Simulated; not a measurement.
**Run report: GeSiH3F3, molecular dynamics (part 1 of 2)**

The run: molecular dynamics of GeSiH3F3. Method and program: RKS PBE-d3bj/def2-SVP.

The geometry comes from this level: PBE0-D4/def2-TZVP. Figures and captions count atoms from 1; the log counts them from 0 in places.

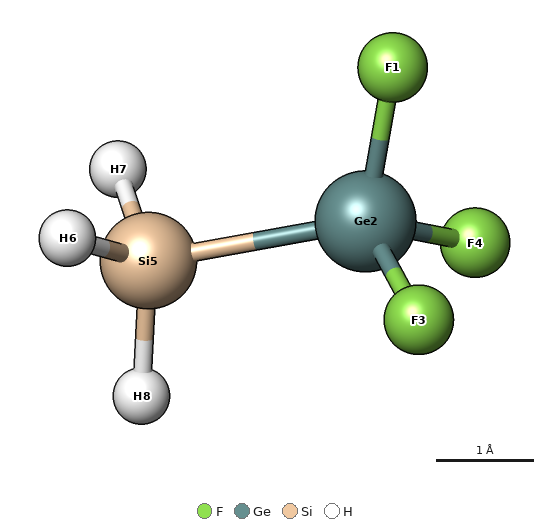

The structure as given in the input (ball-and-stick view, seen at a tilt; atoms are numbered from 1 in the order of the input). Sticks mark near contacts. Bond lengths as drawn: F–Ge 1.72 Å, Ge–Si 2.38 Å and H–Si 1.48 Å.

Input
```yaml
crystal:
  periodic: [false, false, false]
  atoms:
    - {symbol: F, position_ang: [1.396158, -1.075252, 1.607916]}
    - {symbol: Ge, position_ang: [0.455431, -0.988792, 0.171229]}
    - {symbol: F, position_ang: [-0.699058, -2.253687, 0.325275]}
    - {symbol: F, position_ang: [1.514445, -1.510650, -1.078835]}
    - {symbol: Si, position_ang: [-0.511669, 1.150784, -0.217367]}
    - {symbol: H, position_ang: [-1.385120, 1.447760, 0.940185]}
    - {symbol: H, position_ang: [0.604039, 2.117327, -0.326781]}
    - {symbol: H, position_ang: [-1.282327, 1.055310, -1.477521]}
basis:
  gaussian: {orbitals: def2-SVP}
hamiltonian: {xc: {name: PBE}, dispersion: d3bj}
md: {timestep: 2 fs, n_steps: 20, ensemble: nve, temperature: 500, initial_velocities: maxwell_boltzmann, seed: 28}
```

Launched with:
```bash
dft run in.yaml --threads 4 --pin off --events-out ev --progress --plain --max-ram 10444MiB
```

The program's output
```
Functional definition: PBE
  name "PBE"
  cite "Perdew, Burke & Ernzerhof, Phys. Rev. Lett. 77, 3865 (1996) doi:10.1103/PhysRevLett.77.3865"
  parent pbe
  parameter kappa = 0.804
  parameter beta = 0.06672455060314922
  exchange = pbe_x(kappa = kappa, mu = beta*pi^2/3)
  correlation = pbe_c(beta = beta)
1165 factors; their error is unknown
mean field evaluation 1: about -72556.6432 eV, gradient 5.9e1 eV
mean field evaluation 2: about -72534.3831 eV, gradient 1.3e2 eV
mean field evaluation 4: about -72561.8846 eV, gradient 4.0e0 eV
mean field evaluation 8: about -72561.9234 eV, gradient 2.7e-2 eV
mean field evaluation 16: about -72561.8314 eV, gradient 6.9e-5 eV
mean field -72561.83138680 eV, -2666.5981192892 hartree, gradient 6.9e-5 eV, S^2 0.000000; 0 other end points of the search recorded, 0 dependent functions left out
the calculation of the forces begins
reference -72561.83142052 eV, -2666.5981205284 hartree; 38, 38 occupied and 69, 69 virtual orbitals, 1165 factors
md step     0: t =     0.00 fs  T =   500.0 K  F+E_penalty+E_count = -72561.97677230 eV  E_kin = 0.387780 eV  conserved = -72561.58899230 eV  (24 SCF iters)
these checks for a lower state are left out or cut short: starts, cluster_reference, orbital_swaps, neighbouring_geometries, increment
1165 factors; their error is unknown
mean field -72561.75016822 eV, -2666.5951345611 hartree, gradient 2.4e-5 eV, S^2 0.000000; 0 other end points of the search recorded, 0 dependent functions left out
[... from here on the field's lines of each further geometry are left out, up to the last ...]
md step     1: t =     2.00 fs  T =   417.3 K  F+E_penalty+E_count = -72561.89547160 eV  E_kin = 0.323644 eV  conserved = -72561.57182777 eV  (28 SCF iters, 3 dispersion substeps)
md step     2: t =     4.00 fs  T =   333.4 K  F+E_penalty+E_count = -72561.82437294 eV  E_kin = 0.258534 eV  conserved = -72561.56583909 eV  (28 SCF iters, 3 dispersion substeps)
md step     3: t =     6.00 fs  T =   371.2 K  F+E_penalty+E_count = -72561.86157743 eV  E_kin = 0.287860 eV  conserved = -72561.57371739 eV  (30 SCF iters, 3 dispersion substeps)
md step     4: t =     8.00 fs  T =   405.9 K  F+E_penalty+E_count = -72561.89460319 eV  E_kin = 0.314815 eV  conserved = -72561.57978867 eV  (29 SCF iters, 3 dispersion substeps)
md step     5: t =    10.00 fs  T =   330.6 K  F+E_penalty+E_count = -72561.83230562 eV  E_kin = 0.256371 eV  conserved = -72561.57593468 eV  (29 SCF iters, 3 dispersion substeps)
md step     6: t =    12.00 fs  T =   272.7 K  F+E_penalty+E_count = -72561.77151356 eV  E_kin = 0.211522 eV  conserved = -72561.55999197 eV  (28 SCF iters, 3 dispersion substeps)
md step     7: t =    14.00 fs  T =   382.9 K  F+E_penalty+E_count = -72561.88131283 eV  E_kin = 0.296986 eV  conserved = -72561.58432642 eV  (29 SCF iters, 3 dispersion substeps)
md step     8: t =    16.00 fs  T =   386.2 K  F+E_penalty+E_count = -72561.87918951 eV  E_kin = 0.299548 eV  conserved = -72561.57964102 eV  (29 SCF iters, 3 dispersion substeps)
md step     9: t =    18.00 fs  T =   293.4 K  F+E_penalty+E_count = -72561.79275793 eV  E_kin = 0.227576 eV  conserved = -72561.56518152 eV  (29 SCF iters, 3 dispersion substeps)
md step    10: t =    20.00 fs  T =   310.3 K  F+E_penalty+E_count = -72561.81210109 eV  E_kin = 0.240645 eV  conserved = -72561.57145593 eV  (29 SCF iters, 3 dispersion substeps)
md step    11: t =    22.00 fs  T =   375.6 K  F+E_penalty+E_count = -72561.86799245 eV  E_kin = 0.291316 eV  conserved = -72561.57667626 eV  (29 SCF iters, 3 dispersion substeps)
md step    12: t =    24.00 fs  T =   368.4 K  F+E_penalty+E_count = -72561.86594608 eV  E_kin = 0.285699 eV  conserved = -72561.58024672 eV  (28 SCF iters, 3 dispersion substeps)
md step    13: t =    26.00 fs  T =   285.0 K  F+E_penalty+E_count = -72561.78618068 eV  E_kin = 0.221068 eV  conserved = -72561.56511242 eV  (28 SCF iters, 3 dispersion substeps)
md step    14: t =    28.00 fs  T =   327.6 K  F+E_penalty+E_count = -72561.82668097 eV  E_kin = 0.254042 eV  conserved = -72561.57263936 eV  (28 SCF iters, 3 dispersion substeps)
md step    15: t =    30.00 fs  T =   390.7 K  F+E_penalty+E_count = -72561.88939643 eV  E_kin = 0.303004 eV  conserved = -72561.58639292 eV  (28 SCF iters, 3 dispersion substeps)
md step    16: t =    32.00 fs  T =   296.4 K  F+E_penalty+E_count = -72561.79805480 eV  E_kin = 0.229850 eV  conserved = -72561.56820505 eV  (28 SCF iters, 3 dispersion substeps)
md step    17: t =    34.00 fs  T =   254.6 K  F+E_penalty+E_count = -72561.76624193 eV  E_kin = 0.197420 eV  conserved = -72561.56882220 eV  (28 SCF iters, 3 dispersion substeps)
md step    18: t =    36.00 fs  T =   304.6 K  F+E_penalty+E_count = -72561.81093022 eV  E_kin = 0.236206 eV  conserved = -72561.57472433 eV  (29 SCF iters, 3 dispersion substeps)
md step    19: t =    38.00 fs  T =   329.5 K  F+E_penalty+E_count = -72561.83456906 eV  E_kin = 0.255555 eV  conserved = -72561.57901405 eV  (29 SCF iters, 3 dispersion substeps)
the calculation of the forces begins
reference -72561.63415103 eV, -2666.5908710081 hartree; 38, 38 occupied and 69, 69 virtual orbitals, 1165 factors
1165 factors; their error is unknown
mean field evaluation 192: about -72561.6341 eV, gradient 5.2e-5 eV
mean field -72561.63411695 eV, -2666.5908697558 hartree, gradient 7.3e-6 eV, S^2 0.000000; 1 other end points of the search recorded, 0 dependent functions left out
the calculation of the forces begins
reference -72561.63415103 eV, -2666.5908710081 hartree; 38, 38 occupied and 69, 69 virtual orbitals, 1165 factors
md step    20: t =    40.00 fs  T =   264.6 K  F+E_penalty+E_count = -72561.77879566 eV  E_kin = 0.205225 eV  conserved = -72561.57357046 eV  (27 SCF iters, 3 dispersion substeps)
```

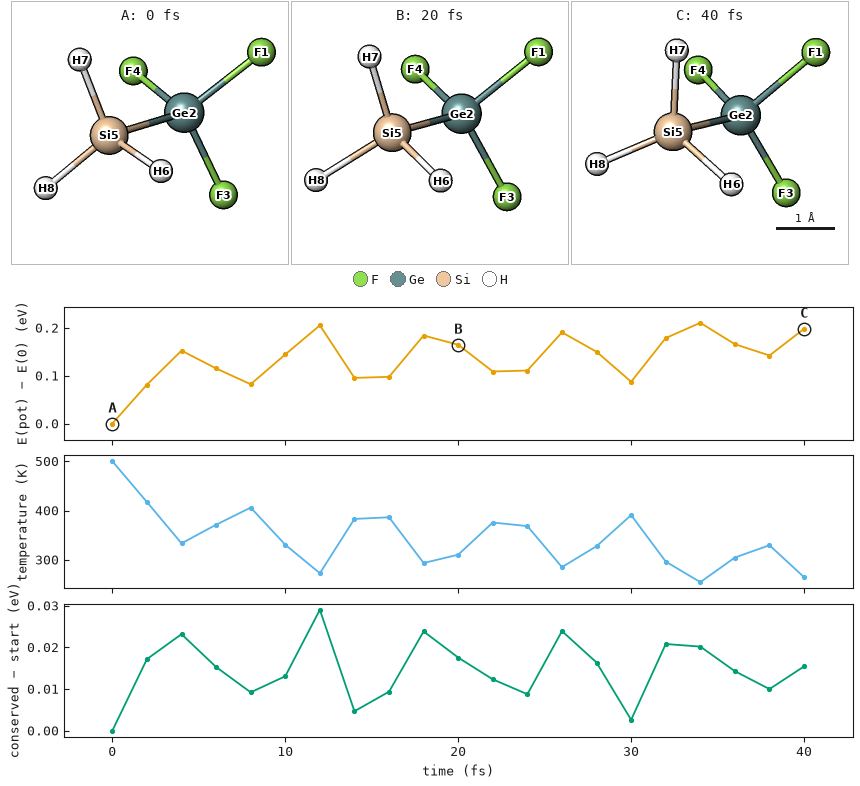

Frames of the molecular dynamics (ball-and-stick, seen at a tilt) above the curves, on which the letters mark them. The trajectory kept here has 21 frames over 40 fs. The temperature starts at 500 K, ranges from 255 to 500 K and averages 319 K over the second half. The potential energy ends 0.198 eV above its first value. The conserved quantity stays within 0.029 eV. After an unweighted best fit of the last frame on the first, the root-mean-square displacement is 0.28 Å.

```
Total energy: -72561.77882974 eV, -2666.5961878528 hartree
Atom 0 at     1.334617    -0.829402     1.619968 Å, force    -0.364742    -0.226492    -0.695835 eV/Å
Atom 1 at     0.429429    -1.027843     0.093640 Å, force     1.008634     1.686398     0.712261 eV/Å
Atom 2 at    -0.645745    -2.312560     0.365285 Å, force    -0.946927    -1.090781     0.202882 eV/Å
Atom 3 at     1.564773    -1.658463    -1.056458 Å, force     0.165166    -0.033889    -0.205841 eV/Å
Atom 4 at    -0.479454     1.216757    -0.099287 Å, force     0.122152    -0.547911     2.357266 eV/Å
Atom 5 at    -1.569998     1.222938     1.050718 Å, force     0.771271     0.016254    -0.942353 eV/Å
Atom 6 at     0.705636     2.050798     0.356496 Å, force    -0.290210    -0.098432    -0.237009 eV/Å
Atom 7 at    -1.016579     1.584114    -1.373756 Å, force    -0.465345     0.294854    -1.191372 eV/Å
Dipole moment:    -0.362405     0.642409    -0.255318 e Å
```

Trajectory as extended XYZ (Å, eV, eV/Å), 21 frames, from step=0 to step=20
```
8
Properties=species:S:1:pos:R:3:forces:R:3 step=0 time_fs=0.0 energy=-72561.97677 temperature=500.0
F     1.3962   -1.0753    1.6079    0.4344  -0.0144   0.6773
Ge    0.4554   -0.9888    0.1712   -0.3215   0.7121  -0.1291
F    -0.6991   -2.2537    0.3253   -0.5601  -0.5745   0.0686
F     1.5144   -1.5107   -1.0788    0.4905  -0.2205  -0.5987
Si   -0.5117    1.1508   -0.2174    0.1031  -0.2275   0.0410
H    -1.3851    1.4478    0.9402   -0.2035   0.0876   0.2528
H     0.6040    2.1173   -0.3268    0.2377   0.2365  -0.0283
H    -1.2823    1.0553   -1.4775   -0.1807   0.0007  -0.2837
8
Properties=species:S:1:pos:R:3:forces:R:3 step=1 time_fs=2.0 energy=-72561.89547 temperature=417.3
F     1.3863   -1.0612    1.5990    0.6471  -0.0414   0.9950
Ge    0.4566   -0.9880    0.1680   -0.7545   0.3857  -0.3887
F    -0.7031   -2.2668    0.3296   -0.2731  -0.2341   0.0215
F     1.5180   -1.5197   -1.0771    0.4562  -0.1970  -0.5674
Si   -0.5069    1.1541   -0.2047   -0.0461  -0.4891  -1.8741
H    -1.3694    1.4463    0.9020   -0.8254   0.2358   0.9958
H     0.5938    2.1429   -0.2819    0.2351   0.1874  -0.0971
H    -1.3100    1.0334   -1.5511    0.5606   0.1527   0.9150
8
Properties=species:S:1:pos:R:3:forces:R:3 step=2 time_fs=4.0 energy=-72561.82437 temperature=333.4
F     1.3777   -1.0472    1.5921    0.8105  -0.0593   1.2400
Ge    0.4574   -0.9869    0.1646   -1.0956   0.0356  -0.6022
F    -0.7077   -2.2804    0.3339    0.0051   0.0990  -0.0288
F     1.5226   -1.5293   -1.0765    0.3878  -0.1556  -0.4984
Si   -0.5023    1.1567   -0.1947   -0.2217  -0.3168  -2.2330
H    -1.3853    1.4540    0.9019   -0.7746   0.1659   0.8837
H     0.5927    2.1756   -0.2408    0.0606  -0.0174  -0.1328
H    -1.3162    1.0174   -1.5897    0.8280   0.2486   1.3716
8
Properties=species:S:1:pos:R:3:forces:R:3 step=3 time_fs=6.0 energy=-72561.86158 temperature=371.2
F     1.3707   -1.0333    1.5877    0.9050  -0.0703   1.3791
Ge    0.4576   -0.9859    0.1609   -1.3110  -0.3048  -0.7270
F    -0.7123   -2.2937    0.3382    0.2531   0.3983  -0.0792
F     1.5279   -1.5391   -1.0770    0.2942  -0.1020  -0.4021
Si   -0.4979    1.1589   -0.1877   -0.6311   0.1280  -1.3341
H    -1.4308    1.4679    0.9357   -0.1118  -0.0876   0.0767
H     0.5938    2.2076   -0.2047   -0.1342  -0.2444  -0.1461
H    -1.2907    1.0108   -1.5757    0.7359   0.2828   1.2327
8
Properties=species:S:1:pos:R:3:forces:R:3 step=4 time_fs=8.0 energy=-72561.89460 temperature=405.9
F     1.3656   -1.0196    1.5861    0.9203  -0.0771   1.3944
Ge    0.4571   -0.9850    0.1568   -1.3874  -0.6081  -0.7471
F    -0.7164   -2.3063    0.3423    0.4584   0.6471  -0.1257
F     1.5338   -1.5491   -1.0783    0.1838  -0.0411  -0.2870
Si   -0.4945    1.1612   -0.1825   -0.7146   0.5010   0.0711
H    -1.4806    1.4785    0.9724    0.4852  -0.2959  -0.5914
H     0.5898    2.2303   -0.1743   -0.2131  -0.3646  -0.1447
H    -1.2370    1.0151   -1.5144    0.2674   0.2387   0.4304
8
Properties=species:S:1:pos:R:3:forces:R:3 step=5 time_fs=10.0 energy=-72561.83231 temperature=330.6
F     1.3624   -1.0060    1.5874    0.8563  -0.0810   1.2862
Ge    0.4559   -0.9845    0.1523   -1.3316  -0.8618  -0.6725
F    -0.7196   -2.3176    0.3462    0.6162   0.8399  -0.1649
F     1.5401   -1.5592   -1.0801    0.0634   0.0244  -0.1594
Si   -0.4919    1.1643   -0.1773   -0.2441   0.6640   1.7460
H    -1.5119    1.4778    0.9864    0.7322  -0.3737  -0.8253
H     0.5776    2.2390   -0.1493   -0.1210  -0.3172  -0.1265
H    -1.1730    1.0286   -1.4367   -0.5714   0.1053  -1.0837
```

Time and hardware: the run behind this (8 atoms in its input) took 22 s on 4 threads of Arm Neoverse V1. The host was shared, and the program was a development build.
